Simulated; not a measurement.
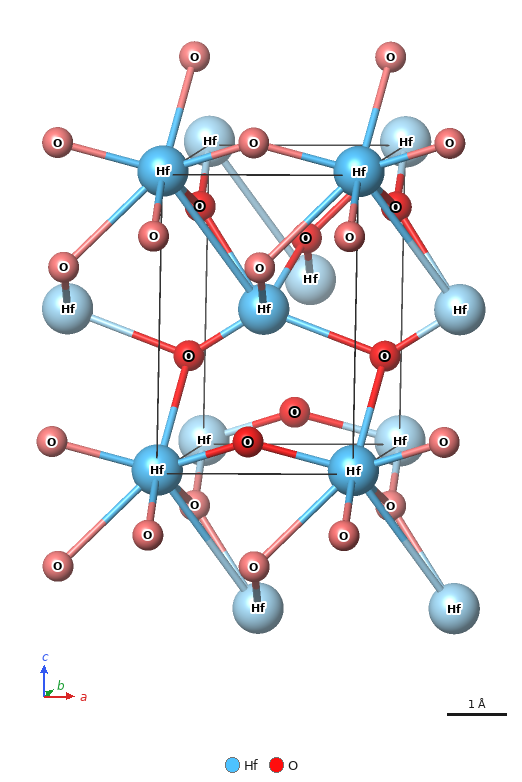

*The structure (ball-and-stick view of the cell of the calculation, set on other vectors, seen slightly off an axis; neighbours outside the cell are drawn fainter).*

# HfO₂: single-point calculation

System: HfO₂ (P1, 6 atoms in the cell).
Method: DFT PBE, scalar-relativistic, plane waves, PAW, no spin polarisation.

The structure derives from a Materials Project entry. It belongs to a series of runs on one base structure; here: all atoms moved at random (sigma 0.22 A a component), cell strained at random (sigma 0.05). Figures and captions count atoms from 1; the log counts them from 0 in places.

**Input file**
```yaml
crystal:
  lattice:
    - [3.705905811, -0.1104385197, 0.1573316]
    - [-0.1104385197, 3.4078701037, -0.0409373376]
    - [0.2297775693, -0.0597876201, 5.1392536228]
  atoms:
    - { symbol: Hf, position: [0.4786559895, 0.5822074347, 0.5034150228] }
    - { symbol: Hf, position: [0.0984032489, 0.0202855644, 0.0025621018] }
    - { symbol: O, position: [-0.1063608843, 0.4688412311, 0.7005052267] }
    - { symbol: O, position: [0.5468617099, -0.0679378552, 0.8395980862] }
    - { symbol: O, position: [0.492086192, -0.0377141957, 0.3459810698] }
    - { symbol: O, position: [-0.009646256, 0.5343178208, 0.1079384928] }
basis:
  ecutwfc: 420
kpoints:
  mp_grid: { grid: [6, 6, 4] }
hamiltonian:
  xc: pbe
scf:
  occupations: { method: gaussian, width: 0.05 }
output:
  forces: true
  stress: true
  eigenvalues: true
  write_density: true
  write_potential: true
  elf: true
  volumetric_format: npy
```

Run on 1 thread of Arm Neoverse V2, 24 GiB of memory available, shared host.

Command:
```bash
dft run input.yaml --threads 1 --pin off --max-ram 2560MiB --backend cpu --events-out ev --progress --plain --runs-dir out
```

**What the program printed**
```
Engine: dft, aarch64-unknown-linux-gnu
Pseudopotentials: kind: paw
Pseudopotential: Hf, paw, valence charge 26, recommended cutoff 420 eV (normal), Hf.paw
Pseudopotential: O, paw, valence charge 6, recommended cutoff 420 eV (normal), O.paw
Functional definition: PBE
  parameter kappa = 0.804
  parameter beta = 0.06672455060314922
  exchange = pbe_x(kappa = kappa, mu = beta*pi^2/3)
  correlation = pbe_c(beta = beta)
Crystal: 6 atoms, lattice volume = 64.712 Å³
Basis set: ecut = 420 eV, 1273 PW (Γ), exchange–correlation on 50×48×72 points (8 copies of the dense FFT grid, shifted against one another)
Bands: 46, of which v1, the nominal top of the filled ones, is band 38 counted from 1 (37 counted from 0)
Symmetry: 1 space group operations
Space group: P1 (ITA 1), of the structure as read, at distance tolerance 4.0e-5 Å
k-points: 76 of 144 (time reversal used)
Non-local potential: Hf, projectors of the file, l = 0: 3, l = 1: 2, l = 2: 2, l = 3: 3
Non-local potential: O, projectors of the file, l = 0: 2, l = 1: 2, l = 2: 1
PAW form: soft (Blöchl's): semilocal exchange-correlation on the pseudo side does not see the compensation charge
PAW one-centre angular grid: Hf, 590 points (default); XC on 64 Gauss nodes
PAW one-centre angular grid: O, 110 points (default); XC on 64 Gauss nodes
Initial density: superposition of atomic densities (neutral atoms: chi_scale 0, normalization atom), corrected by the library's trained network
Initial wavefunctions: pseudopotential atomic-orbital guess
Functional: x = pbe(κ = 0.804, μ = 0.2195149727645171), c = pbe(β = 0.06672455060314922)
SCF iter   1: F=—  HF=-33714.339335 eV  |F-HF|=—  |Δ(HF+E_count)|=         —  Δρ=1.02e-2  dr2=5.53e-2  ethr=1.77e-3  ⟨swp⟩=5.9  Hψ=12059  notcnv=0  defer=51
preconditioner: auto → Resta (q_TF=auto, 2.802 Å⁻¹)  ε∞=5.6  [insulator: Δε(μ)=3.273 eV  Ē_g=18.235 eV  σ=0.050 eV  W_gap=1.00  n_scr=22 (ndim 8)  ℏωp=39.2 eV  f_vac=0.042  D(μ)=0.00/eV (n_scr^D=0)  ε∞_Penn≈5.6]
SCF iter   2: F=—  HF=-33714.332057 eV  |F-HF|=—  |Δ(HF+E_count)|=   7.28e-3  Δρ=5.45e-3  dr2=1.94e-2  ethr=7.27e-5  ⟨swp⟩=2.1  Hψ=5403  notcnv=0  defer=173
SCF iter   3: F=—  HF=-33714.331091 eV  |F-HF|=—  |Δ(HF+E_count)|=   9.66e-4  Δρ=2.42e-3  dr2=3.65e-3  ethr=2.56e-5  ⟨swp⟩=2.0  Hψ=6494  notcnv=0  defer=173
SCF iter   4: F=—  HF=-33714.330193 eV  |F-HF|=—  |Δ(HF+E_count)|=   8.99e-4  Δρ=7.89e-4  dr2=4.48e-4  ethr=4.80e-6  ⟨swp⟩=2.0  Hψ=5457  notcnv=0  defer=173
SCF iter   5: F=—  HF=-33714.330248 eV  |F-HF|=—  |Δ(HF+E_count)|=   5.50e-5  Δρ=3.80e-4  dr2=8.24e-5  ethr=5.90e-7  ⟨swp⟩=2.0  Hψ=5466  notcnv=0  defer=173
SCF iter   6: F=—  HF=-33714.330315 eV  |F-HF|=—  |Δ(HF+E_count)|=   6.74e-5  Δρ=1.27e-4  dr2=8.58e-6  ethr=1.08e-7  ⟨swp⟩=2.0  Hψ=5673  notcnv=0  defer=173
SCF iter   7: F=—  HF=-33714.330319 eV  |F-HF|=—  |Δ(HF+E_count)|=   3.63e-6  Δρ=4.47e-5  dr2=1.04e-6  ethr=1.13e-8  ⟨swp⟩=2.0  Hψ=6202  notcnv=0  defer=173
SCF iter   8: F=—  HF=-33714.330320 eV  |F-HF|=—  |Δ(HF+E_count)|=   1.17e-6  Δρ=2.09e-5  dr2=2.36e-7  ethr=1.37e-9  ⟨swp⟩=2.0  Hψ=5707  notcnv=0  defer=173
SCF iter   9: F=-33714.330320 eV  HF=-33714.330320 eV  |F-HF|=5.97e-10  |Δ(HF+E_count)|=   8.03e-8  Δρ=6.85e-6  dr2=2.97e-8  ethr=1.32e-10  ⟨swp⟩=14.2  Hψ=27904  notcnv=0
SCF 1 converged in 9 iterations: F = -33714.330320 eV  dr2 = 2.97e-8
  Residual-converged pass: ⟨swp⟩=1.0  Hψ=3802  notcnv=0  max |occ|·‖R‖ = 7.1e-9 eV (tolerance 1.0e-8 eV)  dr2=2.97e-8  dr2_onsite=1.35e-8  max |Δocc| = 0.0e0
  greatest PAW one-centre occupation: 0.999 electrons in one spin orbital (limit 2), on the Hf atom at site 1 (counted from 0), in its partial waves of l = 0
SCF converged after 9 iterations
Free energy (F): -33714.330320 eV
Harris-Foulkes:  -33714.330320 eV  (|F-HF|=5.97e-10)
Internal energy: -33714.330320 eV  (E = F + TS)
E sigma→0 (E₀):  -33714.330320 eV
Fermi energy:    18.226981 eV
--- Per-component energies (eV) ---
  E_band       = 132.284640
  E_kinetic    = 1584.353569
  E_local      = -12023.870111  (includes V_loc(G=0)·N_el)
  E_nonlocal   = -2285.029182
  E_hartree    = 5546.748542
  E_xc         = -904.197267
  E_vxc        = -920.927179  (∫ρ·V_xc dr)
  E_paw        = -14498.720608  (= ΣΔE_a)
  E_vpaw       = 2684.260942  (= ΣTr[D̂ρ^β])
  E_aug_tail   = 0.010055  (compensation charges beyond the density's cutoff)
  E_ewald      = -11133.625317
  E_smearing   = -0.000000  (= −TS)
  E_closure    = 0.000000  (closes the sum)
  Σ components = -33714.330320   (vs F -33714.330320, Δ=0.00e0)
--- Forces (eV/Å), atoms counted from 1 ---
  atom   1  Hf    -0.87709375   -20.14048207    12.73034693
  atom   2  Hf    -2.73126511     2.76578040    -3.96122383
  atom   3  O      5.96314565    -0.32091700    -3.64362142
  atom   4  O      0.22309160     0.58444760    -0.61187331
  atom   5  O     -0.87957479    20.44749339   -12.62158212
  atom   6  O     -1.69825160    -3.33633793     8.10784990
  max |Σ_I F_I| component: 1.04e-4 eV/Å
--- Stress (GPa, compression-positive) ---
       18.952255      -1.208620     -15.187963
       -1.208618     130.076180     -38.404237
      -15.187963     -38.404238      60.779907
  P = ⅓ Tr σ = 69.9361 GPa (699.361 kbar)
--- Band table (eV; the first three rows and the last of 76) ---
  k-point 0: bands = ["-44.2934", "-44.0927", "-15.0793", "-13.4771", "-13.2538", "-13.0293", "-12.8984", "-12.8761", "-2.9691", "-1.6891", "-0.7689", "0.3028", "5.9196", "5.9268", "5.9545", "6.0886", "6.1018", "6.1098", "6.1240", "6.1312", "6.1415", "6.1660", "6.1710", "6.1875", "6.2411", "6.2983", "9.6515", "10.6608", "10.8981", "11.4936", "12.1885", "12.6083", "12.9294", "13.5659", "13.9284", "14.5570", "15.5881", "16.3056", "20.0826", "20.6038", "21.1505", "22.2882", "23.1559", "23.6718", "24.4617", "25.1051"]
  k-point 1: bands = ["-44.2929", "-44.0932", "-15.0750", "-13.4480", "-13.2544", "-13.0361", "-12.9201", "-12.8921", "-2.7873", "-1.7650", "-0.9086", "0.3145", "5.9212", "5.9255", "5.9517", "6.0885", "6.0984", "6.1042", "6.1231", "6.1338", "6.1424", "6.1600", "6.1738", "6.1876", "6.2379", "6.2960", "9.8128", "10.6792", "10.9601", "11.6894", "12.0809", "12.6027", "13.0111", "13.5543", "13.8423", "14.4898", "15.1098", "16.1746", "20.3050", "20.9806", "21.2356", "22.4509", "23.2024", "23.4316", "24.5039", "25.1650"]
  k-point 2: bands = ["-44.2924", "-44.0937", "-15.0706", "-13.4130", "-13.2549", "-13.0523", "-12.9501", "-12.8964", "-2.5239", "-1.9270", "-1.0408", "0.3237", "5.9228", "5.9237", "5.9488", "6.0884", "6.0953", "6.0995", "6.1225", "6.1321", "6.1476", "6.1544", "6.1751", "6.1883", "6.2356", "6.2922", "10.0069", "10.6103", "11.0647", "11.8926", "12.1210", "12.6626", "13.0106", "13.4201", "13.8738", "14.1293", "14.7843", "16.1296", "20.3159", "21.6549", "21.7974", "22.2390", "22.6019", "23.6709", "24.0105", "25.3865"]
  k-point 75: bands = ["-44.2769", "-44.0765", "-15.4064", "-14.0208", "-13.4700", "-13.0976", "-13.0530", "-12.9688", "-0.8087", "-0.5940", "-0.0956", "0.1761", "5.8312", "5.8716", "5.9242", "6.0382", "6.0869", "6.0939", "6.1002", "6.1049", "6.1326", "6.1440", "6.1598", "6.1830", "6.2317", "6.2581", "10.0057", "10.5144", "10.9034", "11.1354", "11.8472", "12.3154", "12.4682", "13.2432", "14.1039", "14.9769", "15.6012", "15.9834", "20.4647", "20.8032", "21.2437", "22.3704", "22.6092", "23.5434", "23.9712", "24.2252"]
```

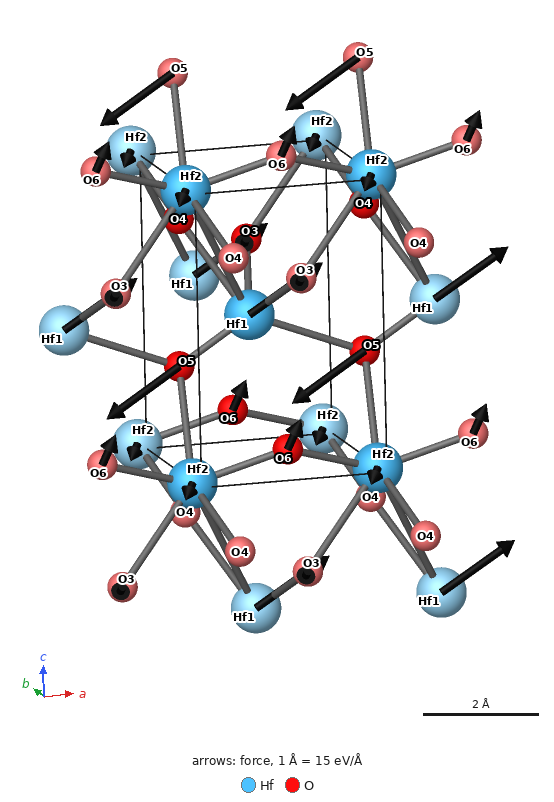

*Forces on the atoms as black arrows (ball-and-stick view of the cell of the calculation, set on other vectors, seen slightly off an axis; neighbours outside the cell are drawn fainter; atoms are numbered from 1 in the order of the input); the smallest are left out.*

The largest act on O5 (24.05 eV/Å); Hf1 (23.84 eV/Å); O6 (8.93 eV/Å). The geometry is not a stationary point of this energy.

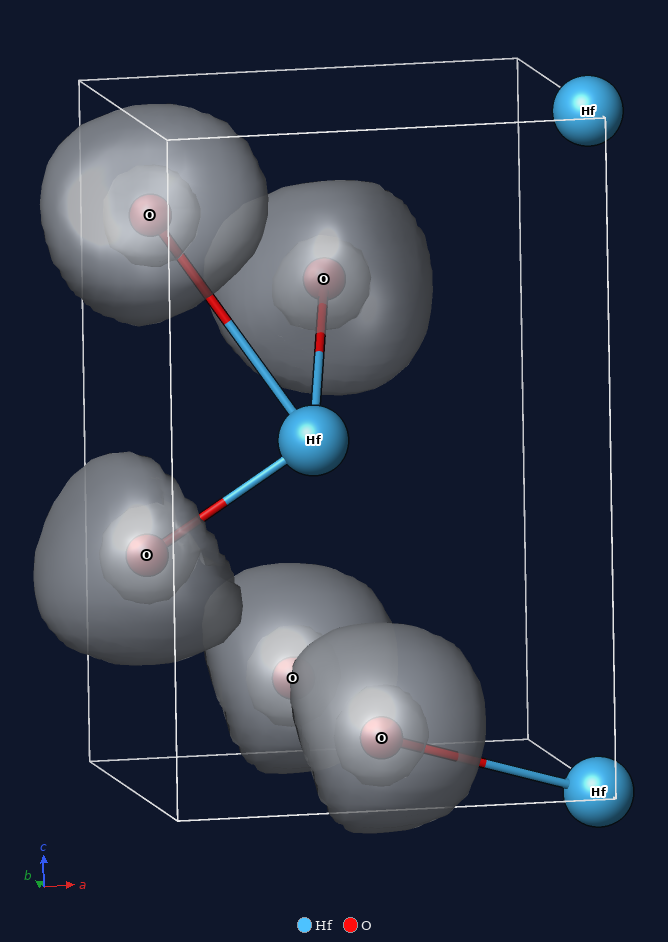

*Isosurface of the electron localisation function at 0.7 (grey), seen slightly off an axis. Core shells and regions of very low density are left out. Sticks mark near contacts. The outline is the cell set on symmetry axes.*

Profiles from the grid: Hf–O (1.54 Å): the ELF peaks at about 0.75 in the valence shell of O, 0.5 Å from its nucleus, and drops to about 0.35 between the two atoms. Hf–Hf (3.20 Å): the ELF is about 0.25 at the midpoint. Core electrons are frozen (PAW), so the fields are smoothed inside the atomic spheres.

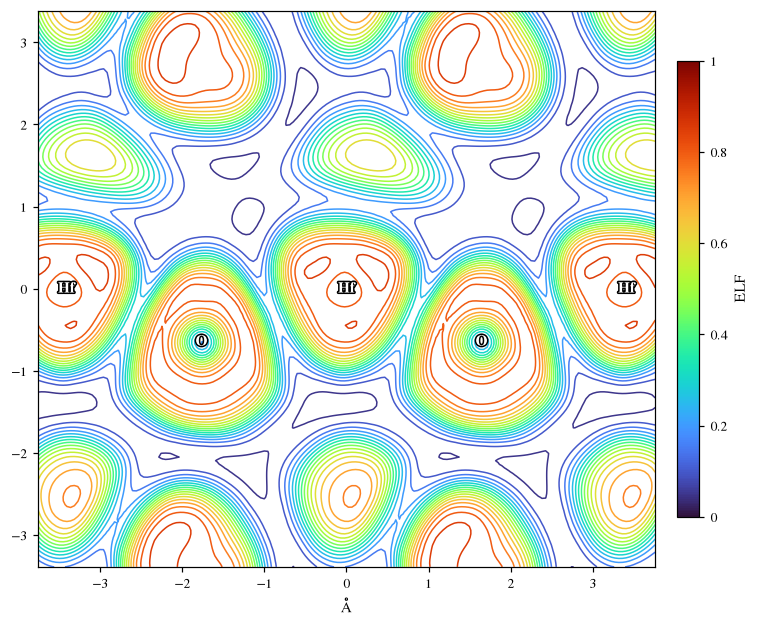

*Electron localisation function on the (011) plane of the conventional cell.*

The section cuts through Hf and O sites. Hf–O (1.77 Å): the ELF peaks at about 0.80 in the valence shell of O, 0.5 Å from its nucleus, and drops to about 0.25 between the two atoms. The strong features right at Hf lie inside the PAW spheres (semicore, d or f shells) and say nothing about bonding.

**Results in brief**

| quantity | value |
| --- | --- |
| outcome | converged |
| space group (tolerance 0.01 Å) | P1 (1) |
| electrons treated | 76 |
| free energy | −33714.3303 eV |
| Fermi energy | 18.227 eV |
| gap on the k-point mesh | 3.32 eV |
| pressure | 69.94 GPa |
| largest force (length of the vector) | 24.045 eV/Å |
| wall time | 27 s |
| peak memory | 0.41 GiB |

Spin–orbit coupling is left out, which matters for Hf.
